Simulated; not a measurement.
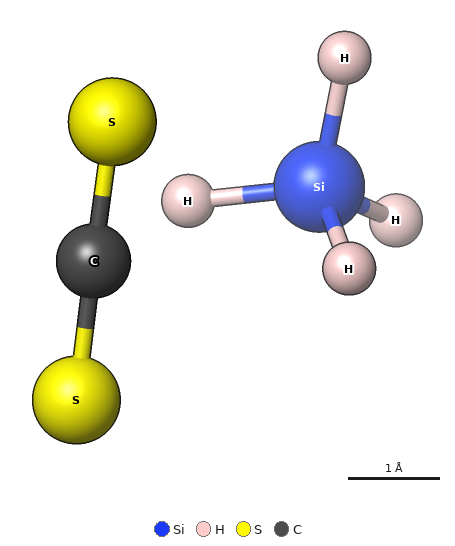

*The input geometry (ball-and-stick view, seen at a tilt).*

Bond lengths as drawn: C–S 1.57 Å and H–Si 1.50 Å.

**Geometry relaxation, with input and output: CH$_{4}$S$_{2}$Si**

CH$_{4}$S$_{2}$Si, SMILES [SiH4].S=C=S, computed with RKS PBE0-D4/def2-TZVP.

Figures and captions count atoms from 1; the log counts them from 0 in places.

**What the program printed**
```
Functional definition: PBE0
  name "PBE0"
  cite "Adamo & Barone, J. Chem. Phys. 110, 6158 (1999) doi:10.1063/1.478522"
  cite "Perdew, Burke & Ernzerhof, Phys. Rev. Lett. 77, 3865 (1996) doi:10.1103/PhysRevLett.77.3865"
  parent pbe
  parameter a = 0.25
  parameter kappa = 0.804
  parameter beta = 0.06672455060314922
  exchange = (1 - a)*pbe_x(kappa = kappa, mu = beta*pi^2/3) + a*exact_x
  correlation = pbe_c(beta = beta)
1166 factors; their error is unknown
mean field evaluation 1: about -30636.5538 eV, gradient 3.1e1 eV
mean field evaluation 2: about -30630.4796 eV, gradient 5.6e1 eV
mean field evaluation 4: about -30638.8662 eV, gradient 1.3e0 eV
mean field evaluation 8: about -30638.9551 eV, gradient 1.6e-1 eV
mean field -30638.95515319 eV, -1125.9608340499 hartree, gradient 5.3e-5 eV, S^2 0.000000; 0 other end points of the search recorded, 0 dependent functions left out
the calculation of the forces begins
reference -30638.95518566 eV, -1125.9608352431 hartree; 28, 28 occupied and 138, 138 virtual orbitals, 1166 factors
relax step   1: F+E_penalty+E_count = -30639.11925805 eV  Δ(F+E_penalty+E_count) = +0.000e0 eV  max|allowed force component| = 8.260e-1 eV/Å  Δτ_max = 0.0000 Å  (26 SCF iters, accepted)
these checks for a lower state are left out or cut short: starts, cluster_reference, orbital_swaps, neighbouring_geometries, increment
1166 factors; their error is unknown
mean field evaluation 16: about -30638.8897 eV, gradient 3.5e0 eV
mean field -30638.99093152 eV, -1125.9621488795 hartree, gradient 1.3e-5 eV, S^2 0.000000; 0 other end points of the search recorded, 0 dependent functions left out
the calculation of the forces begins
reference -30638.99096406 eV, -1125.9621500751 hartree; 28, 28 occupied and 138, 138 virtual orbitals, 1166 factors
relax step   2: F+E_penalty+E_count = -30639.15179150 eV  Δ(F+E_penalty+E_count) = -3.253e-2 eV  max|allowed force component| = 3.863e-1 eV/Å  Δτ_max = 0.0777 Å  (31 SCF iters, accepted)
these checks for a lower state are left out or cut short: starts, cluster_reference, orbital_swaps, neighbouring_geometries, increment
1166 factors; their error is unknown
mean field -30638.99396944 eV, -1125.9622605210 hartree, gradient 8.5e-6 eV, S^2 0.000000; 0 other end points of the search recorded, 0 dependent functions left out
the calculation of the forces begins
reference -30638.99400188 eV, -1125.9622617132 hartree; 28, 28 occupied and 138, 138 virtual orbitals, 1166 factors
relax step   3: F+E_penalty+E_count = -30639.15744550 eV  Δ(F+E_penalty+E_count) = -5.654e-3 eV  max|allowed force component| = 3.790e-2 eV/Å  Δτ_max = 0.0926 Å  (31 SCF iters, accepted)
these checks for a lower state are left out or cut short: starts, cluster_reference, orbital_swaps, neighbouring_geometries, increment
1166 factors; their error is unknown
mean field evaluation 32: about -30638.9948 eV, gradient 1.5e-1 eV
mean field -30638.99479301 eV, -1125.9622907865 hartree, gradient 1.9e-5 eV, S^2 0.000000; 0 other end points of the search recorded, 0 dependent functions left out
the calculation of the forces begins
reference -30638.99482543 eV, -1125.9622919780 hartree; 28, 28 occupied and 138, 138 virtual orbitals, 1166 factors
relax step   4: F+E_penalty+E_count = -30639.15820545 eV  Δ(F+E_penalty+E_count) = -7.600e-4 eV  max|allowed force component| = 6.772e-3 eV/Å  Δτ_max = 0.0361 Å  (30 SCF iters, accepted)
these checks for a lower state are left out or cut short: starts, cluster_reference, orbital_swaps, neighbouring_geometries, increment
1166 factors; their error is unknown
mean field -30638.99506989 eV, -1125.9623009618 hartree, gradient 1.4e-5 eV, S^2 0.000000; 0 other end points of the search recorded, 0 dependent functions left out
the calculation of the forces begins
reference -30638.99510232 eV, -1125.9623021534 hartree; 28, 28 occupied and 138, 138 virtual orbitals, 1166 factors
relax step   5: F+E_penalty+E_count = -30639.15834012 eV  Δ(F+E_penalty+E_count) = -1.347e-4 eV  max|allowed force component| = 7.621e-3 eV/Å  Δτ_max = 0.0165 Å  (31 SCF iters, accepted)
these checks for a lower state are left out or cut short: starts, cluster_reference, orbital_swaps, neighbouring_geometries, increment
1166 factors; their error is unknown
mean field -30638.99547134 eV, -1125.9623157148 hartree, gradient 1.6e-5 eV, S^2 0.000000; 0 other end points of the search recorded, 0 dependent functions left out
the calculation of the forces begins
reference -30638.99550379 eV, -1125.9623169071 hartree; 28, 28 occupied and 138, 138 virtual orbitals, 1166 factors
relax step   6: F+E_penalty+E_count = -30639.15842951 eV  Δ(F+E_penalty+E_count) = -8.939e-5 eV  max|allowed force component| = 1.665e-2 eV/Å  Δτ_max = 0.0289 Å  (30 SCF iters, accepted)
these checks for a lower state are left out or cut short: starts, cluster_reference, orbital_swaps, neighbouring_geometries, increment
1166 factors; their error is unknown
mean field -30638.99559720 eV, -1125.9623203401 hartree, gradient 1.3e-5 eV, S^2 0.000000; 0 other end points of the search recorded, 0 dependent functions left out
the calculation of the forces begins
reference -30638.99562966 eV, -1125.9623215327 hartree; 28, 28 occupied and 138, 138 virtual orbitals, 1166 factors
relax step   7: F+E_penalty+E_count = -30639.15845757 eV  Δ(F+E_penalty+E_count) = -2.806e-5 eV  max|allowed force component| = 1.165e-2 eV/Å  Δτ_max = 0.0092 Å  (32 SCF iters, accepted)
these checks for a lower state are left out or cut short: starts, cluster_reference, orbital_swaps, neighbouring_geometries, increment
1166 factors; their error is unknown
mean field evaluation 64: about -30638.9956 eV, gradient 1.3e-5 eV
mean field -30638.99558451 eV, -1125.9623198735 hartree, gradient 1.3e-5 eV, S^2 0.000000; 0 other end points of the search recorded, 0 dependent functions left out
the calculation of the forces begins
reference -30638.99561697 eV, -1125.9623210664 hartree; 28, 28 occupied and 138, 138 virtual orbitals, 1166 factors
relax step   8: F+E_penalty+E_count = -30639.15848234 eV  Δ(F+E_penalty+E_count) = -2.477e-5 eV  max|allowed force component| = 4.873e-3 eV/Å  Δτ_max = 0.0080 Å  (32 SCF iters, accepted)
these checks for a lower state are left out or cut short: starts, cluster_reference, orbital_swaps, neighbouring_geometries, increment
1166 factors; their error is unknown
mean field -30638.99546192 eV, -1125.9623153686 hartree, gradient 1.4e-5 eV, S^2 0.000000; 0 other end points of the search recorded, 0 dependent functions left out
the calculation of the forces begins
reference -30638.99549439 eV, -1125.9623165617 hartree; 28, 28 occupied and 138, 138 virtual orbitals, 1166 factors
relax step   9: F+E_penalty+E_count = -30639.15850234 eV  Δ(F+E_penalty+E_count) = -2.000e-5 eV  max|allowed force component| = 4.488e-3 eV/Å  Δτ_max = 0.0161 Å  (31 SCF iters, accepted)
```

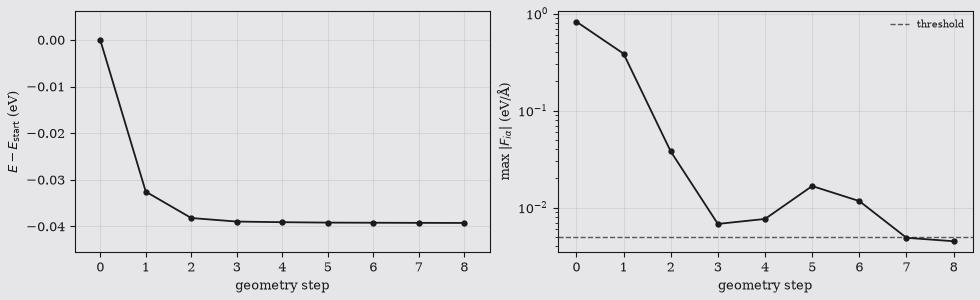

*Progress of the relaxation, step by step (the first geometry is step 0 here and step 1 in the log).*

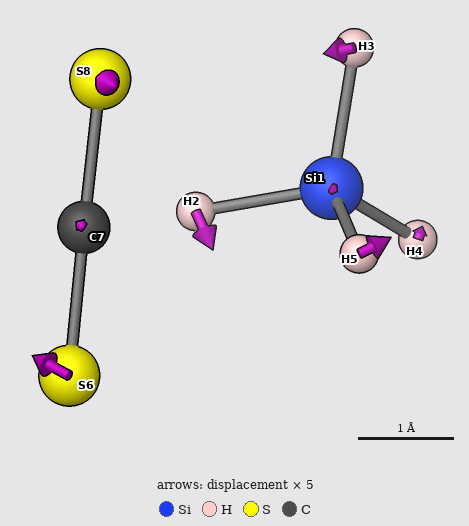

*The starting structure with the displacements as pink arrows, magnified 5 times (ball-and-stick view, seen at a tilt). The two geometries are laid on each other by the best rigid fit.*

The largest move after the best rigid fit is that of S6, 0.11 Å. By element the largest moves are S 0.11 Å, H 0.10 Å, C 0.02 Å, Si 0.02 Å. Among the contacts that change: C7–S8 1.571 → 1.549 Å, Si1–H4 1.504 → 1.486 Å, Si1–H2 1.502 → 1.484 Å. After 8 geometry steps the energy has fallen by 0.039 eV. The largest force component goes from 0.83 to 0.0045 eV/Å. (Atoms are counted from 1 in the order of the input.)

```
1166 factors; their error is unknown
mean field -30638.99546192 eV, -1125.9623153686 hartree, gradient 1.6e-5 eV, S^2 0.000000; 1 other end points of the search recorded, 0 dependent functions left out
the calculation of the forces begins
reference -30638.99549439 eV, -1125.9623165617 hartree; 28, 28 occupied and 138, 138 virtual orbitals, 1166 factors
Total energy: -30639.15853480 eV, -1125.9683081865 hartree
Atom 0 at    -0.012748    -0.146219    -1.424716 Å, force     0.000639     0.000481    -0.001085 eV/Å
Atom 1 at    -1.145342     0.517683    -0.731808 Å, force     0.000456     0.000123    -0.000220 eV/Å
Atom 2 at     1.050493     0.849827    -1.710785 Å, force    -0.001393    -0.001139     0.000587 eV/Å
Atom 3 at    -0.492807    -0.731799    -2.702864 Å, force     0.000201     0.000199     0.001173 eV/Å
Atom 4 at     0.532788    -1.225265    -0.563498 Å, force     0.000206     0.000341    -0.000514 eV/Å
Atom 5 at    -1.071115    -0.781134     2.760200 Å, force     0.004488     0.004276    -0.002055 eV/Å
Atom 6 at     0.022793     0.245869     2.382146 Å, force    -0.003838    -0.003442     0.002177 eV/Å
Atom 7 at     1.115939     1.270937     1.991425 Å, force    -0.000759    -0.000839    -0.000063 eV/Å
Dipole moment:    -0.004026    -0.000925     0.031838 e Å
```

**Trajectory as extended XYZ (Å, eV, eV/Å), 9 frames, from step=1 to step=9**
```
8
Properties=species:S:1:pos:R:3:forces:R:3 step=1 energy=-30639.11926
Si   -0.0101   -0.1345   -1.4123   -0.0076  -0.0174  -0.0185
H    -1.1309    0.6121   -0.7465    0.2423  -0.1569  -0.1405
H     1.1129    0.8116   -1.7315   -0.2421  -0.1966   0.0744
H    -0.5151   -0.7494   -2.6890    0.1143   0.1286   0.2807
H     0.4868   -1.2187   -0.4976   -0.1100   0.2367  -0.2093
S    -1.0242   -0.8765    2.7581    0.7734   0.8260  -0.2719
C     0.0192    0.2282    2.3678    0.0061  -0.0035  -0.0510
S     1.0614    1.3272    1.9512   -0.7762  -0.8169   0.3360
8
Properties=species:S:1:pos:R:3:forces:R:3 step=2 energy=-30639.15179
Si   -0.0146   -0.1414   -1.4401    0.0018  -0.0037   0.0006
H    -1.1243    0.5972   -0.7782    0.0518  -0.0379  -0.0293
H     1.0959    0.8000   -1.7512   -0.0549  -0.0458   0.0151
H    -0.5121   -0.7522   -2.7044    0.0255   0.0345   0.0629
H     0.4792   -1.2159   -0.5364   -0.0231   0.0539  -0.0417
S    -1.0162   -0.8610    2.7705    0.3581   0.3844  -0.1064
C     0.0256    0.2390    2.4115    0.0089   0.0009  -0.0503
S     1.0665    1.3342    2.0284   -0.3682  -0.3863   0.1491
8
Properties=species:S:1:pos:R:3:forces:R:3 step=3 energy=-30639.15745
Si   -0.0079   -0.1333   -1.4245   -0.0024   0.0007   0.0021
H    -1.1145    0.5990   -0.7641   -0.0339   0.0169   0.0157
H     1.0962    0.8064   -1.7333    0.0314   0.0279  -0.0077
H    -0.5019   -0.7393   -2.6849   -0.0144  -0.0181  -0.0379
H     0.4855   -1.2032   -0.5254    0.0138  -0.0340   0.0226
S    -1.0155   -0.8520    2.8013    0.0180   0.0235   0.0001
C     0.0147    0.2250    2.3842   -0.0067  -0.0120  -0.0202
S     1.0433    1.2973    1.9467   -0.0057  -0.0050   0.0253
8
Properties=species:S:1:pos:R:3:forces:R:3 step=4 energy=-30639.15820
Si   -0.0118   -0.1386   -1.4230    0.0013  -0.0010  -0.0048
H    -1.1265    0.5798   -0.7564   -0.0029  -0.0006   0.0008
H     1.0863    0.8139   -1.7247   -0.0007   0.0012   0.0015
H    -0.5011   -0.7394   -2.6905   -0.0004  -0.0002   0.0000
H     0.4909   -1.2135   -0.5314    0.0008  -0.0023  -0.0004
S    -1.0244   -0.8382    2.7713    0.0041   0.0068  -0.0013
C     0.0210    0.2334    2.3801   -0.0040  -0.0046  -0.0009
S     1.0656    1.3025    1.9747    0.0017   0.0006   0.0052
8
Properties=species:S:1:pos:R:3:forces:R:3 step=5 energy=-30639.15834
Si   -0.0130   -0.1415   -1.4239   -0.0012   0.0013   0.0076
H    -1.1321    0.5657   -0.7518    0.0007  -0.0026  -0.0021
H     1.0787    0.8204   -1.7191   -0.0004   0.0001  -0.0014
H    -0.4994   -0.7378   -2.6943    0.0000  -0.0004  -0.0029
H     0.4968   -1.2184   -0.5384    0.0004   0.0002  -0.0030
S    -1.0324   -0.8267    2.7624   -0.0037  -0.0019   0.0010
C     0.0232    0.2378    2.3803    0.0063   0.0067  -0.0020
S     1.0783    1.3005    1.9850   -0.0020  -0.0034   0.0028
8
Properties=species:S:1:pos:R:3:forces:R:3 step=6 energy=-30639.15843
Si   -0.0146   -0.1455   -1.4246   -0.0003   0.0010   0.0015
H    -1.1421    0.5404   -0.7438    0.0093  -0.0051  -0.0024
H     1.0645    0.8326   -1.7135   -0.0030  -0.0007   0.0043
H    -0.4953   -0.7340   -2.7010   -0.0026  -0.0015  -0.0011
H     0.5109   -1.2263   -0.5527   -0.0024   0.0071  -0.0020
S    -1.0491   -0.8049    2.7534    0.0052   0.0056  -0.0030
C     0.0257    0.2446    2.3825    0.0094   0.0104   0.0003
S     1.1001    1.2928    1.9997   -0.0155  -0.0167   0.0024
8
Properties=species:S:1:pos:R:3:forces:R:3 step=7 energy=-30639.15846
Si   -0.0143   -0.1462   -1.4263   -0.0016   0.0031   0.0101
H    -1.1428    0.5332   -0.7412    0.0040  -0.0028  -0.0037
H     1.0606    0.8377   -1.7117   -0.0031  -0.0033  -0.0020
H    -0.4952   -0.7338   -2.7031    0.0018   0.0013   0.0006
H     0.5161   -1.2261   -0.5563   -0.0003   0.0025  -0.0042
S    -1.0550   -0.7980    2.7551    0.0054   0.0056  -0.0029
C     0.0254    0.2456    2.3836    0.0045   0.0054   0.0010
S     1.1052    1.2877    2.0000   -0.0108  -0.0116   0.0010
8
Properties=species:S:1:pos:R:3:forces:R:3 step=8 energy=-30639.15848
Si   -0.0137   -0.1462   -1.4260   -0.0003   0.0022   0.0049
H    -1.1435    0.5284   -0.7386    0.0015  -0.0015  -0.0017
H     1.0574    0.8417   -1.7115   -0.0023  -0.0025  -0.0016
H    -0.4944   -0.7333   -2.7032    0.0016   0.0014   0.0011
H     0.5215   -1.2257   -0.5588    0.0001   0.0009  -0.0020
S    -1.0601   -0.7926    2.7578    0.0035   0.0037  -0.0021
C     0.0245    0.2456    2.3835   -0.0001   0.0006   0.0018
S     1.1084    1.2820    1.9969   -0.0040  -0.0047  -0.0004
8
Properties=species:S:1:pos:R:3:forces:R:3 step=9 energy=-30639.15850
Si   -0.0127   -0.1462   -1.4247    0.0006   0.0005  -0.0011
H    -1.1453    0.5177   -0.7318    0.0005   0.0001  -0.0002
H     1.0505    0.8498   -1.7108   -0.0014  -0.0011   0.0006
H    -0.4928   -0.7318   -2.7029    0.0002   0.0002   0.0012
H     0.5328   -1.2253   -0.5635    0.0002   0.0003  -0.0005
S    -1.0711   -0.7811    2.7602    0.0045   0.0043  -0.0021
C     0.0228    0.2459    2.3821   -0.0038  -0.0034   0.0022
S     1.1159    1.2709    1.9914   -0.0008  -0.0008  -0.0001
```

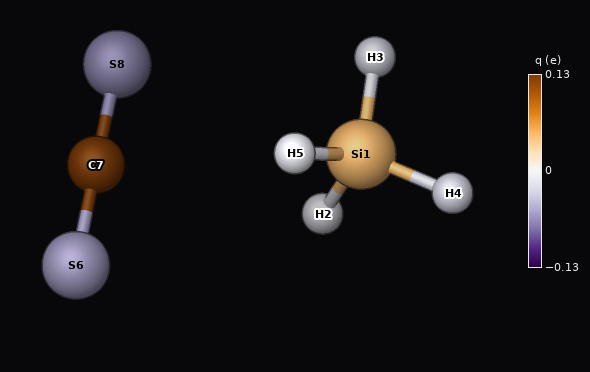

*Mulliken charges, as the colour of each atom (ball-and-stick view, seen at a tilt; atoms are numbered from 1 in the order of the input; Mulliken charges depend strongly on the basis).*

By element: Si +0.05, H −0.02 to −0.01, S −0.06 to −0.05 and C +0.12 e.

This output came from the following input.

**Input**
```yaml
crystal:
  periodic: [false, false, false]
  atoms:
    - {symbol: Si, position_ang: [-0.010072, -0.134537, -1.412350]}
    - {symbol: H, position_ang: [-1.130872, 0.612083, -0.746468]}
    - {symbol: H, position_ang: [1.112922, 0.811580, -1.731528]}
    - {symbol: H, position_ang: [-0.515141, -0.749382, -2.689032]}
    - {symbol: H, position_ang: [0.486762, -1.218667, -0.497583]}
    - {symbol: S, position_ang: [-1.024242, -0.876491, 2.758090]}
    - {symbol: C, position_ang: [0.019200, 0.228156, 2.367818]}
    - {symbol: S, position_ang: [1.061444, 1.327159, 1.951153]}
basis:
  gaussian: {orbitals: def2-TZVP}
hamiltonian: {xc: pbe0, dispersion: d4}
relax: {f_tol: 0.005, max_steps: 200}
```

Run as:
```bash
dft run in.yaml --threads 4 --pin off --events-out ev --progress --plain --max-ram 9574MiB
```

**Results in brief**

```csv
quantity,value
outcome,converged
total energy,−30639.1585 eV
mean-field energy,−30638.9955 eV
dispersion energy,−0.1630 eV
SCF solution under orbital rotations,stable
largest force (length of the vector) at the end,0.007 eV/Å
dipole moment,0.15 D
hardware,"4 threads of Arm Neoverse V1, 23 GiB of memory available, shared host"
wall time,21 s (CPU time 78 s)
peak memory,0.4 GiB
```
